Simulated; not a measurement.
**hypothetical EuZn2Bi2: which magnetic order is lowest**

Does hypothetical EuZn2Bi2 prefer parallel or opposed moments?

Calculated with an electronic-structure code; PBE with U = 6 eV on Eu f; plane-wave spin-polarised DFT, collinear, default PAW files, relaxation of atoms and cell.

### Step 1. The starting structure

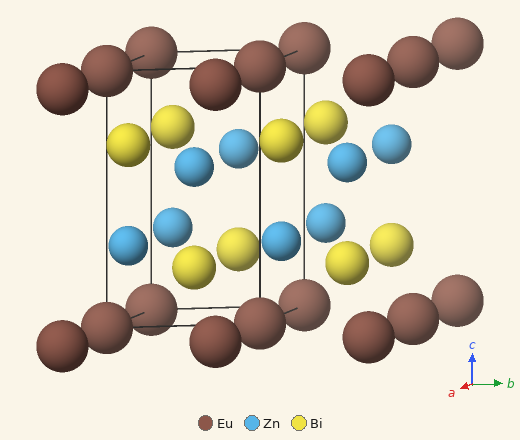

Start, viewed slightly off an axis; europium brown, zinc blue, bismuth yellow. 2×2×1 cells are drawn. Some periodic images of atoms are drawn too.

As a file:

```cif
data_structure
_symmetry_space_group_name_H-M 'P-3m1'
_symmetry_Int_Tables_number 164
_cell_length_a 4.4417
_cell_length_b 4.4417
_cell_length_c 7.3002
_cell_angle_alpha 90.000
_cell_angle_beta 90.000
_cell_angle_gamma 120.000
_cell_volume 124.73
loop_
_atom_site_label
_atom_site_type_symbol
_atom_site_symmetry_multiplicity
_atom_site_Wyckoff_symbol
_atom_site_fract_x
_atom_site_fract_y
_atom_site_fract_z
_atom_site_occupancy
Eu1 Eu 1 a 0.00000 0.00000 0.00000 1
Zn1 Zn 2 d 0.66667 0.33333 0.36159 1
Bi1 Bi 2 d 0.66667 0.33333 0.75297 1
```

### Step 2. A first, coarse relaxation

Lattice and positions are set free, within the symmetry that the program keeps.

Input file input.yaml:

```yaml
crystal:
  lattice:
    - [4.441663, 0.0, 0.0]
    - [-2.220832, 3.846593, 0.0]
    - [0.0, 0.0, 7.300153]
  atoms:
    - { symbol: Eu, position: [0.0, 0.0, 0.0], spin: 7.0 }
    - { symbol: Zn, position: [0.66666667, 0.33333333, 0.36159118] }
    - { symbol: Zn, position: [0.33333333, 0.66666667, 0.63840882] }
    - { symbol: Bi, position: [0.66666667, 0.33333333, 0.75297234] }
    - { symbol: Bi, position: [0.33333333, 0.66666667, 0.24702766] }
magnetization:
  spin_polarized: true
kpoints:
  mp_grid: { grid: [8, 8, 4] }
hamiltonian:
  xc: pbe
  hubbard: { sites: [{ species: Eu, l: f, u_eff: 6.0 }] }
scf:
  occupations: { method: fermi_dirac, width: 0.1 }
  lower_state_search: "off"
relax:
  adjacent_minimum: "off"
  f_tol: 0.05
  max_steps: 40
  cell: { stress_tol: 0.5 }
```

Started as:

```console
dft run input.yaml --threads 2 --pin off --max-ram 5120MiB --backend cpu --events-out ev --progress --plain --runs-dir out
```

Numbers of over 12 decimals in the logs are rounded to 6 here.

Log:

```text
Eu: projections on atomic orbitals take those of the free atom [Kr 4d10] 4f7 5s2 5p6 5d0 6s2, of charge +0.00 (hamiltonian.pseudopotentials.projection_atoms); the dataset's partial waves leave at most 1.0e-3 of an orbital's norm unspanned inside its sphere
Zn: projections on atomic orbitals take those of the free atom [Ar] 3d10 4s2, of charge +0.00 (hamiltonian.pseudopotentials.projection_atoms); the dataset's partial waves leave at most 6.8e-7 of an orbital's norm unspanned inside its sphere
Bi: projections on atomic orbitals take those of the free atom [Xe 4f14] 5d10 6s2 6p3, of charge +0.00 (hamiltonian.pseudopotentials.projection_atoms); the dataset's partial waves leave at most 4.7e-5 of an orbital's norm unspanned inside its sphere
Engine: dft, aarch64-unknown-linux-gnu
Pseudopotentials: kind: paw
Pseudopotential: Eu, paw, valence charge 17, recommended cutoff 420 eV (normal), Eu.paw
Pseudopotential: Zn, paw, valence charge 12, recommended cutoff 420 eV (normal), Zn.paw
Pseudopotential: Bi, paw, valence charge 15, recommended cutoff 420 eV (normal), Bi.paw
Functional definition: PBE
  parameter kappa = 0.804
  parameter beta = 0.066725
  exchange = pbe_x(kappa = kappa, mu = beta*pi^2/3)
  correlation = pbe_c(beta = beta)
Crystal: 5 atoms, lattice volume = 124.725 Å³
Basis set: ecut = 420 eV, 2443 PW (Γ), exchange–correlation on 60×60×100 points (8 copies of the dense FFT grid, shifted against one another)
Bands: 47, of which v1, the nominal top of the filled ones, is band 36 counted from 1 (35 counted from 0)
Symmetry: 12 space group operations
Space group: P-3m1 (ITA 164), of the structure as read, at distance tolerance 5.0e-5 Å
Magnetic group: BNS 164.85 (UNI 1315), of the structure as read, at distance tolerance 5.0e-5 Å
k-points: 35 of 256
Non-local potential: Eu, projectors of the file, l = 0: 3, l = 1: 2, l = 2: 2, l = 3: 3
Non-local potential: Zn, projectors of the file, l = 0: 2, l = 1: 2, l = 2: 3, l = 3: 1
Non-local potential: Bi, projectors of the file, l = 0: 2, l = 1: 2, l = 2: 2, l = 3: 2
PAW form: soft (Blöchl's): semilocal exchange-correlation on the pseudo side does not see the compensation charge
PAW one-centre angular grid: Eu, 590 points (default); XC on 64 Gauss nodes
PAW one-centre angular grid: Zn, 590 points (default); XC on 64 Gauss nodes
PAW one-centre angular grid: Bi, 590 points (default); XC on 64 Gauss nodes
Initial density: superposition of atomic densities (chi_scale 0.1, normalization cell)
Starting moments: Σ|m| = 7 μB on 1 of 5 sites
Initial wavefunctions: pseudopotential atomic-orbital guess
Functional: x = pbe(κ = 0.804, μ = 0.219515), c = pbe(β = 0.066725)
SCF iter   1: F=—  HF=-40197.753658 eV  |F-HF|=—  |Δ(HF+E_count)|=         —  Δρ=1.83e-1 (↑1.83e-1 ↓1.40e-1)  dr2=9.24e0  dr2_m=2.92e1  M=7.156 μB ∫|m|=7.755 μB  β_m=1.00  ethr=3.10e-3  ⟨swp⟩=6.9  Hψ=14247  notcnv=0
preconditioner: auto → Kerker (q_TF=auto, 2.484 Å⁻¹)  [metal: Δε(μ)=0.015 eV  Ē_g=14.671 eV  σ=0.100 eV  W_gap=0.04  n_scr=34 (ndim 8)  ℏωp=27.6 eV  f_vac=0.014  D(μ)=0.96/eV (n_scr^D=2)]
spin=Collinear: Kerker preconditioning applied to the charge; magnetization (m = ρ↑ − ρ↓) channel mixes plain (no charge-response kernel on spin).
SCF iter   2: F=—  HF=-40190.763627 eV  |F-HF|=—  |Δ(HF+E_count)|=    6.99e0  Δρ=3.40e-2 (↑3.40e-2 ↓1.74e-2)  dr2=3.67e0  dr2_m=5.59e-1  M=7.034 μB ∫|m|=7.458 μB  β_m=1.00  ethr=3.10e-3  ⟨swp⟩=3.1  Hψ=8496  notcnv=0  defer=255
SCF iter   3: F=—  HF=-40192.737655 eV  |F-HF|=—  |Δ(HF+E_count)|=    1.97e0  Δρ=7.76e-3 (↑7.76e-3 ↓6.12e-3)  dr2=9.29e-1  dr2_m=3.83e-3  M=7.008 μB ∫|m|=7.314 μB  β_m=1.00  ethr=3.10e-3  ⟨swp⟩=3.9  Hψ=6130  notcnv=0  defer=243
[...]
SCF 1 converged in 18 iterations: F = -40198.422095 eV  dr2 = 5.54e-8
[...]
relax step   1: F+E_penalty+E_count = -40198.42209474 eV  Δ(F+E_penalty+E_count) = +0.000e0 eV  max|allowed force component| = 5.414e-1 eV/Å  Δτ_max = 0.0000 Å  P = +9.030 GPa  Ω = 124.725 Å³  (18 SCF iters, dr2 threshold 1.00e-7 eV, accepted)
[...]
relax step   2: F+E_penalty+E_count = -40199.00478919 eV  Δ(F+E_penalty+E_count) = -5.827e-1 eV  max|allowed force component| = 7.793e-2 eV/Å  Δτ_max = 0.1123 Å  P = +1.539 GPa  Ω = 142.592 Å³  energy of the carried Pulay correction = -7.446e-3 eV  (10 SCF iters, dr2 threshold 5.00e-7 eV, accepted)
[...]
relax step   4: F+E_penalty+E_count = -40199.03747138 eV  Δ(F+E_penalty+E_count) = -8.280e-3 eV  max|allowed force component| = 2.685e-2 eV/Å  Δτ_max = 0.0000 Å  P = +0.298 GPa  Ω = 146.810 Å³  stress off target by 4.32e-1 GPa  SCF on the basis re-selected at this cell (its energy is not comparable with the rows above)  (9 SCF iters)
basis re-selected at this cell: Δ(F+E_penalty+E_count) = -8.280e-3 eV, ΔP = +0.001 GPa vs the last step (what re-selecting the basis moved, of the pressure what is left beyond the Pulay correction that the steps carried, after the strain that the cell walked since its last selection, with what the two solves' SCF thresholds leave and, on support functions, any second-order correction that the steps lacked; it is no measure of the basis error at this ecutwfc). The dense FFT grid was sized anew with the basis: this SCF ran on 32×32×54 points, the steps before it on 30×30×50, so part of this shift can come from that change (see relax.cell in the input reference). [rest of the remark cut]
SCF converged after 9 iterations
Magnetization: 7.0060 μB (39.0030 up, 31.9970 down)
Absolute magnetization: 7.2225 μB (∫|ρ↑−ρ↓|, with the PAW one-centre terms)
Spin contamination: 0.0393 ħ² per cell (⟨S²⟩ above its minimum at these occupations)
Per-site moments (μB) at R_I (Å): [(6.959115, 1.393374), (-0.00937338, 1.162778), (-0.00937338, 1.162778), (-0.020305, 1.162778), (-0.020305, 1.162778)]
Free energy (F): -40199.037471 eV
Harris-Foulkes:  -40199.037471 eV  (|F-HF|=2.47e-10)
Internal energy: -40199.017711 eV  (E = F + TS)
E sigma→0 (E₀):  -40199.027591 eV
Entropy (-TS):   -0.019760 eV (-3.952 meV/atom)
Fermi energy:    9.342817 eV
--- Per-component energies (eV) ---
  E_band       = -212.216447
  E_kinetic    = 1217.585428
  E_local      = -8899.317175  (includes V_loc(G=0)·N_el)
  E_nonlocal   = 2824.060312
  E_hartree    = 3425.849344
  E_xc         = -750.662544
  E_vxc        = -591.123997  (∫ρ·V_xc dr)
  E_hubbard    = 0.072617  (on-site DFT+U / exact-exchange correction)
  E_vhub       = -20.835423  (the Hubbard potential's part of the band-sum identity)
  E_paw        = -31375.138628  (= ΣΔE_a)
  E_vpaw       = -1594.285541  (= ΣTr[D̂ρ^β])
  E_aug_tail   = -0.001563  (compensation charges beyond the density's cutoff)
  E_ewald      = -6641.465502
  E_smearing   = -0.019760  (= −TS)
  E_closure    = -0.000000  (closes the sum)
  Σ components = -40199.037471   (vs F -40199.037471, Δ=0.00e0)
--- Forces (eV/Å), atoms counted from 1 ---
  atom   1  Eu     0.00000000     0.00000000     0.00000000
  atom   2  Zn     0.00000000    -0.00000000     0.01084064
  atom   3  Zn    -0.00000000     0.00000000    -0.01084064
  atom   4  Bi     0.00000000    -0.00000000    -0.02684711
  atom   5  Bi    -0.00000000     0.00000000     0.02684711
  max |Σ_I F_I| component: 3.70e-17 eV/Å
--- Stress (GPa, compression-positive) ---
        0.231392      -0.000000       0.000000
       -0.000000       0.231392      -0.000000
        0.000000      -0.000000       0.431772
  P = ⅓ Tr σ = 0.2982 GPa (2.982 kbar)
Occupation matrices written to <dir>
--- Relaxed structure (3 steps of the walk, 3 accepted, 1 SCFs on fresh bases) ---
  F+E_penalty+E_count = -40199.03747138 eV   max|allowed force component| = 2.685e-2 eV/Å   (the final SCF, on the basis selected at the relaxed cell)
  cell:  # Å, volume = 146.8095 Å³
    - [4.693367, 3.050340349846555e-7, 1.5782325892187008e-17]
    - [-2.346684, 4.064575, 0]
    - [2.5939246016981578e-17, 1.49760374139145e-17, 7.695814]
  atoms:
    - { symbol: Eu, position: [0, 0, 0] }
    - { symbol: Zn, position: [0.666667, 0.333333, 0.363000] }
    - { symbol: Zn, position: [0.333333, 0.666667, 0.637000] }
    - { symbol: Bi, position: [0.666667, 0.333333, 0.737935] }
    - { symbol: Bi, position: [0.333333, 0.666667, 0.262065] }
```

The job ended after 83 s (2 threads of Arm Neoverse V1, shared host; peak memory 0.84 GiB).

Step by step:

```
step  energy less that of the first step (eV)  largest force component (eV/Å)  pressure (GPa)  volume (Å³)
   1                                   0.0000                          0.5414            9.03       124.73
   2                                  -0.5827                          0.0779            1.54       142.59
   3                                  -0.6071                          0.0258            0.30       146.81
  4*                                  -0.6154                          0.0268            0.30       146.81
```

Relaxation steps marked * repeat the geometry before them on a plane-wave basis chosen anew for their cell, so energy and pressure can jump there.

Forces are held to the 12 operations that the run works with; a distortion that breaks them can't arise in this run.

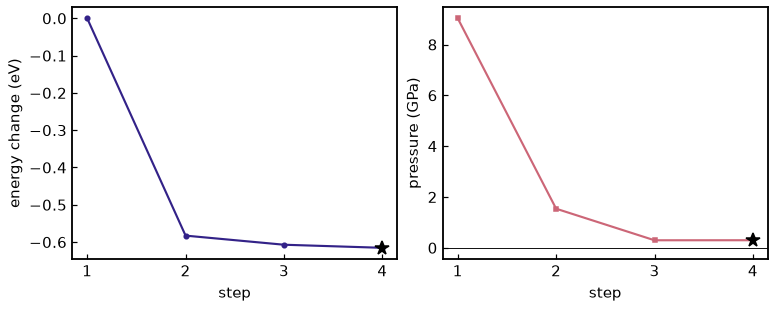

Energy and pressure along the relaxation. Stars mark steps on a basis chosen anew.

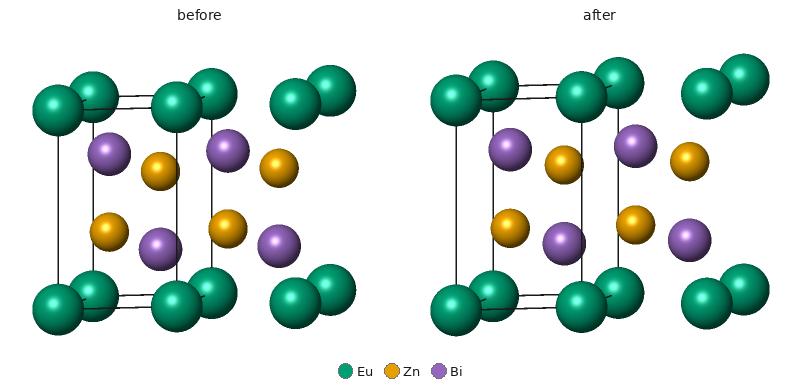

The structure before and after the relaxation, drawn at the same scale.

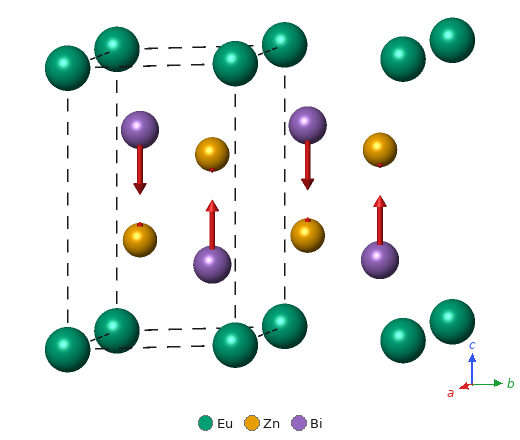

Displacements in the relaxation, exaggerated, measured against the changing cell; the longest in the cell stands for 0.12 Å. 1×2×1 cells are drawn. Some periodic images of atoms are drawn too.

```
conventional cell, symmetrised  before  after   change
                         a (Å)   4.442  4.693   +5.7 %
                         b (Å)   4.442  4.693   +5.7 %
                         c (Å)   7.300  7.696   +5.4 %
              volume (Å³/atom)   24.95  29.36  +17.7 %
```

The atoms that moved most (Å, as changes of fractional coordinates times the final cell):

```
atom     dx     dy      dz  length
 Bi4  0.000  0.000  -0.116   0.116
 Bi5  0.000  0.000   0.116   0.116
 Zn3  0.000  0.000  -0.011   0.011
 Zn2  0.000  0.000   0.011   0.011
```

The relaxed structure:

```xyz
5
Lattice="4.6934 0.0000 0.0000 -2.3467 4.0646 0.0000 0.0000 0.0000 7.6958" Properties=species:S:1:pos:R:3 pbc="T T T"
Eu    0.0000    0.0000    0.0000
Zn    2.3467    1.3549    2.7936
Zn    0.0000    2.7097    4.9022
Bi    2.3467    1.3549    5.6790
Bi    0.0000    2.7097    2.0168
```

The relaxation ends with a largest force component of 0.027 eV/Å and a pressure of 0.30 GPa.

### Step 3. Relaxing the structure

This relaxation starts from the cell in which the run before ended, with a plane-wave basis chosen for that cell.

input.yaml, the sections that differ from step 2:

```yaml
crystal:
  lattice:
    - [4.69336713, 3.1e-07, 0.0]
    - [-2.34668383, 4.06457501, 0.0]
    - [0.0, 0.0, 7.69581397]
  atoms:
    - { symbol: Eu, position: [0.0, 0.0, 0.0], spin: 7.0 }
    - { symbol: Zn, position: [0.66666667, 0.33333333, 0.36299956] }
    - { symbol: Zn, position: [0.33333333, 0.66666667, 0.63700044] }
    - { symbol: Bi, position: [0.66666667, 0.33333333, 0.73793534] }
    - { symbol: Bi, position: [0.33333333, 0.66666667, 0.26206466] }
kpoints:
  mp_grid: { grid: [12, 12, 6] }
relax:
  adjacent_minimum: "off"
  f_tol: 0.01
  max_steps: 60
  cell: {}
# magnetization, hamiltonian, scf: as in step 2
```

Log:

```text
[...]
Crystal: 5 atoms, lattice volume = 146.810 Å³
Basis set: ecut = 420 eV, 2875 PW (Γ), exchange–correlation on 64×64×108 points (8 copies of the dense FFT grid, shifted against one another)
Bands: 47, of which v1, the nominal top of the filled ones, is band 36 counted from 1 (35 counted from 0)
Symmetry: 12 space group operations
[...]
k-points: 100 of 864
[...]
Starting moments: Σ|m| = 7 μB on 1 of 5 sites
[...]
SCF iter   1: F=—  HF=-40197.882454 eV  |F-HF|=—  |Δ(HF+E_count)|=         —  Δρ=1.70e-1 (↑1.70e-1 ↓1.28e-1)  dr2=6.27e0  dr2_m=2.97e1  M=7.105 μB ∫|m|=7.721 μB  β_m=1.00  ethr=3.10e-3  ⟨swp⟩=6.8  Hψ=40189  notcnv=0
[...]
SCF iter   5: F=—  HF=-40197.594316 eV  |F-HF|=—  |Δ(HF+E_count)|=    1.87e0  Δρ=3.30e-3 (↑1.60e-3 ↓3.30e-3)  dr2=2.08e-2  dr2_m=5.79e-3  M=6.999 μB ∫|m|=7.244 μB  β_m=0.30  ethr=6.14e-5  ⟨swp⟩=2.1  Hψ=18709  notcnv=0  defer=577
[...]
spin-set hold released at iteration 5 (site moments contracting): the magnetisation degrees of freedom join the quasi-Newton model from the next iteration; the mixer history was flushed
SCF iter   6: F=—  HF=-40198.274032 eV  |F-HF|=—  |Δ(HF+E_count)|=   6.80e-1  Δρ=3.39e-3 (↑2.43e-3 ↓3.39e-3)  dr2=1.35e-2  dr2_m=9.85e-3  M=6.998 μB ∫|m|=7.235 μB  β_m=0.61  ethr=2.93e-5  ⟨swp⟩=2.2  Hψ=16775  notcnv=0  defer=577
[...]
SCF iter  15: F=-40199.040277 eV  HF=-40199.040277 eV  |F-HF|=8.37e-10  |Δ(HF+E_count)|=   4.49e-8  Δρ=1.66e-6 (↑1.66e-6 ↓9.95e-7)  dr2=1.21e-8  dr2_m=1.40e-9  M=6.997 μB ∫|m|=7.224 μB  ethr=1.41e-10  ⟨swp⟩=4.6  Hψ=31329  notcnv=0
SCF 1 converged in 15 iterations: F = -40199.040277 eV  dr2 = 1.21e-8
[...]
relax step   1: F+E_penalty+E_count = -40199.04027688 eV  Δ(F+E_penalty+E_count) = +0.000e0 eV  max|allowed force component| = 2.242e-2 eV/Å  Δτ_max = 0.0000 Å  P = +0.310 GPa  Ω = 146.810 Å³  (15 SCF iters, dr2 threshold 1.00e-7 eV, accepted)
[...]
relax step   2: F+E_penalty+E_count = -40199.04147071 eV  Δ(F+E_penalty+E_count) = -1.194e-3 eV  max|allowed force component| = 9.689e-3 eV/Å  Δτ_max = 0.0105 Å  P = +0.005 GPa  Ω = 148.174 Å³  energy of the carried Pulay correction = -5.150e-4 eV  (8 SCF iters, dr2 threshold 3.94e-7 eV, accepted)
[...]
relax step   4: F+E_penalty+E_count = -40199.04213786 eV  Δ(F+E_penalty+E_count) = -5.470e-4 eV  max|allowed force component| = 4.535e-3 eV/Å  Δτ_max = 0.0000 Å  P = -0.013 GPa  Ω = 148.229 Å³  stress off target by 2.24e-2 GPa  SCF on the basis re-selected at this cell (its energy is not comparable with the rows above)  (9 SCF iters)
[...]
SCF converged after 9 iterations
Magnetization: 6.9975 μB (38.9988 up, 32.0012 down)
Absolute magnetization: 7.2269 μB (∫|ρ↑−ρ↓|, with the PAW one-centre terms)
[...]
Per-site moments (μB) at R_I (Å): [(6.961780, 1.400248), (-0.010455, 1.164421), (-0.010455, 1.164421), (-0.021086, 1.164421), (-0.021086, 1.164421)]
Free energy (F): -40199.042138 eV
[...]
Internal energy: -40199.023204 eV  (E = F + TS)
E sigma→0 (E₀):  -40199.032671 eV
Entropy (-TS):   -0.018934 eV (-3.787 meV/atom)
Fermi energy:    9.221040 eV
[...]
--- Forces (eV/Å), atoms counted from 1 ---
  atom   1  Eu    -0.00000000     0.00000000     0.00000000
  atom   2  Zn    -0.00000000     0.00000000     0.00453512
  atom   3  Zn     0.00000000    -0.00000000    -0.00453512
  atom   4  Bi    -0.00000000     0.00000000    -0.00182033
  atom   5  Bi     0.00000000    -0.00000000     0.00182033
  max |Σ_I F_I| component: 5.55e-17 eV/Å
--- Stress (GPa, compression-positive) ---
       -0.022430      -0.000000       0.000000
       -0.000000      -0.022430      -0.000000
        0.000000      -0.000000       0.007010
  P = ⅓ Tr σ = -0.0126 GPa (-0.126 kbar)
Occupation matrices written to <dir>
--- Relaxed structure (3 steps of the walk, 3 accepted, 1 SCFs on fresh bases) ---
[...]
cell:  # Å, volume = 148.2290 Å³
    - [4.700115, 3.0844061717407235e-7, 2.851766121627933e-18]
    - [-2.350058, 4.070418, -1.910320668051803e-19]
    - [4.676101448476097e-18, 2.3380511845352532e-18, 7.747928]
  atoms:
    - { symbol: Eu, position: [0, 0, 0] }
    - { symbol: Zn, position: [0.666667, 0.333333, 0.363588] }
    - { symbol: Zn, position: [0.333333, 0.666667, 0.636412] }
    - { symbol: Bi, position: [0.666667, 0.333333, 0.736780] }
    - { symbol: Bi, position: [0.333333, 0.666667, 0.263220] }
```

Wall time 3.9 min (2 threads); peak memory 1.5 GiB; 7.4 min of CPU time.

Step by step:

```
step  energy less that of the first step (eV)  largest force component (eV/Å)  pressure (GPa)  volume (Å³)
   1                                   0.0000                          0.0224            0.31       146.81
   2                                  -0.0012                          0.0097            0.00       148.17
   3                                  -0.0013                          0.0045           -0.01       148.23
  4*                                  -0.0019                          0.0045           -0.01       148.23
```

Relaxation steps marked * repeat the geometry before them on a plane-wave basis chosen anew for their cell, so energy and pressure can jump there.

The run keeps the 12 symmetry operations that it works with, so distortions that break them were not tested.

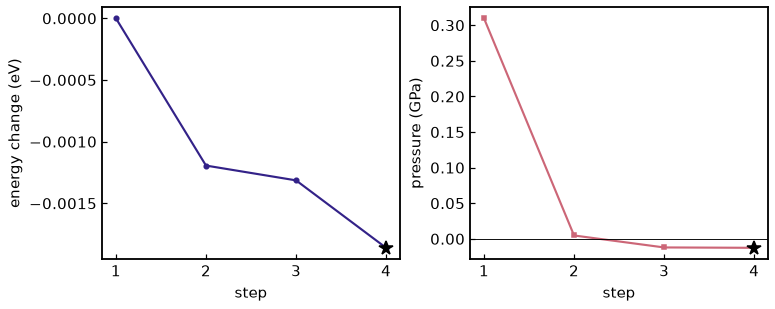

Energy and pressure along the relaxation. Stars mark steps on a basis chosen anew.

```
conventional cell, symmetrised  before  after  change
                         a (Å)   4.693  4.700  +0.1 %
                         b (Å)   4.693  4.700  +0.1 %
                         c (Å)   7.696  7.748  +0.7 %
              volume (Å³/atom)   29.36  29.65  +1.0 %
```

The relaxed structure:

```xyz
5
Lattice="4.7001 0.0000 0.0000 -2.3501 4.0704 0.0000 0.0000 0.0000 7.7479" Properties=species:S:1:pos:R:3 pbc="T T T"
Eu    0.0000    0.0000    0.0000
Zn    2.3501    1.3568    2.8171
Zn    0.0000    2.7136    4.9309
Bi    2.3501    1.3568    5.7085
Bi    0.0000    2.7136    2.0394
```

The relaxation ends with a largest force component of 0.0045 eV/Å and a pressure of -0.01 GPa.

(Part 1 of 2 ends here.)

[Logs and program files are shortened in this print: banners, set-up blocks, solver, clock and traceback lines can be left out without a mark of their own.]

[Logs are printed without paths, hosts, clocks, repeated set-up lines and the standing remarks that a program may print on its own settings, such as how far it seeks lower states.]

[Hosts, paths, dates, database ids (printed as entryN), source tags and the programs' standing remarks are cut or masked in the printed files.]

[Where a cell is said to come from a database of computed structures, the database is the Materials Project.]
